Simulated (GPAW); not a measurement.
Consider KF (Carobbiite, Fm-3m).

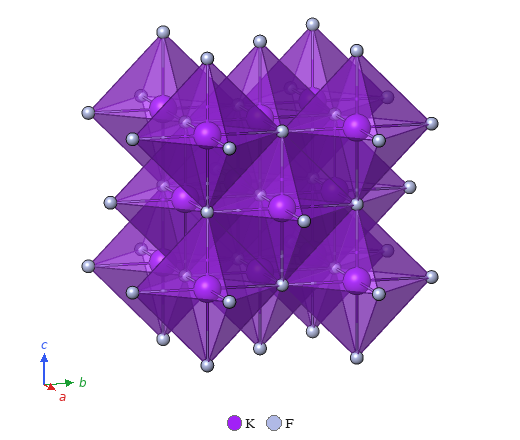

The structure (potassium purple, fluorine light blue). Some periodic images of atoms are drawn too.

```cif
data_structure
_symmetry_space_group_name_H-M 'P 1'
_symmetry_Int_Tables_number 1
_cell_length_a 3.7786
_cell_length_b 3.7786
_cell_length_c 3.7786
_cell_angle_alpha 60.000
_cell_angle_beta 60.000
_cell_angle_gamma 60.000
_cell_volume 38.15
loop_
_atom_site_label
_atom_site_type_symbol
_atom_site_fract_x
_atom_site_fract_y
_atom_site_fract_z
_atom_site_occupancy
K1 K 0.00000 0.00000 0.00000 1
F2 F 0.50000 0.50000 0.50000 1
```

Absorber: atom 2, with 6 K at 2.67 Å (octahedral, site symmetry m-3m). Method: GPAW, PBE, full core hole (charged cell), 12-atom cell with 6.5 Å between holes, 3×3×3 k points, dipole transitions, Gaussian full width 0.9 eV up to 4 eV, rising linearly to 3.5 eV at 25 eV.

**Question.** Predict the near-edge structure at the F K edge.

Main maxima up to 24 eV above the zero (height): 2.7 eV (3.13), 5.7 eV (1.60), 11.7 eV (0.74) and 18.1 eV (1.93). A K edge sees empty p states on the absorber. The total-energy difference plus the lowest empty eigenvalue puts the zero at 694.43 eV. One term is added: -9.97 eV, since the hole is spin-paired here and a spin-polarised one costs that much less in the free atom (computed apart). The photon energy is then 684.46 eV. The functional and the charged cell's background leave an error of a few eV in such absolute values.

The F K spectrum (energy from the lowest empty level; intensity scaled to a mean of 1 over the first 20 eV):

| E (eV) | intensity |
| --- | --- |
| -2.0 | 0.00 |
| -0.5 | 0.00 |
| 1.0 | 0.09 |
| 2.5 | 2.83 |
| 4.0 | 0.67 |
| 5.5 | 1.57 |
| 7.0 | 1.19 |
| 8.5 | 0.54 |
| 10.0 | 0.60 |
| 11.5 | 0.74 |
| 13.0 | 0.50 |
| 14.5 | 0.53 |
| 16.0 | 1.15 |
| 17.5 | 1.82 |
| 19.0 | 1.69 |
| 20.5 | 0.85 |
| 22.0 | 0.51 |
| 23.5 | 0.59 |
| 25.0 | 0.82 |
| 26.5 | 0.96 |
| 28.0 | 0.90 |
| 29.5 | 0.73 |

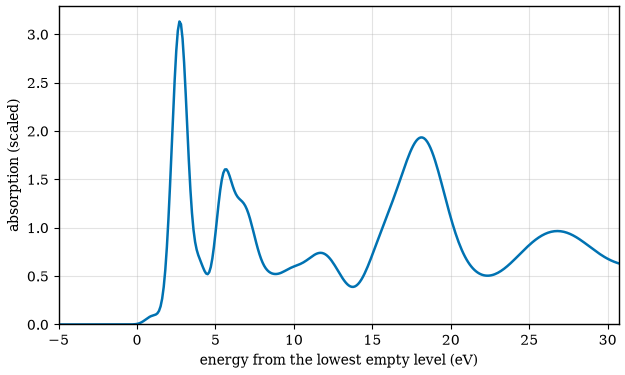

The F K edge.

The mesh is coarse (0.39 Å⁻¹ between points), so small maxima may be mesh ripples. Lifetime broadening is put in by hand, and intensities beyond about 20 eV depend on it and on the partial waves; weight that the partial waves miss at high energy is lost. The structure is a published determination, not relaxed.

What the underlying runs cost (GPAW, PBE, KF, cutoff 500 eV), all on 2 MPI ranks of Arm Neoverse V1, shared host:

| run | atoms | k-mesh | spectrum's k-mesh | empty bands | core hole | wall time |
| --- | --- | --- | --- | --- | --- | --- |
| SCF | 2 | 8×8×8 | – | – | – | 6.8 s |
| core-level spectrum | 12 | 3×2×3 | 3×3×3 | 139 | FCH | 3.7 min |

[Banner, clock and machine lines of the logs are left out without a mark of their own.]

[Logs are printed without paths, hosts, clocks, repeated set-up lines and the standing remarks that a program may print on its own settings, such as how far it seeks lower states.]

[Hosts, paths, dates, database ids (printed as entryN), source tags and the programs' standing remarks are cut or masked in the printed files.]

[Lists of maxima count a maximum above −3 eV only where it reaches 4 % of the highest in the window and stands out from its surroundings by 2 % of it (1.5 % where it reaches 55 %); shoulders and weaker maxima are passed over, and of the rest the first, up to two pre-edge ones and the few strongest are named.]
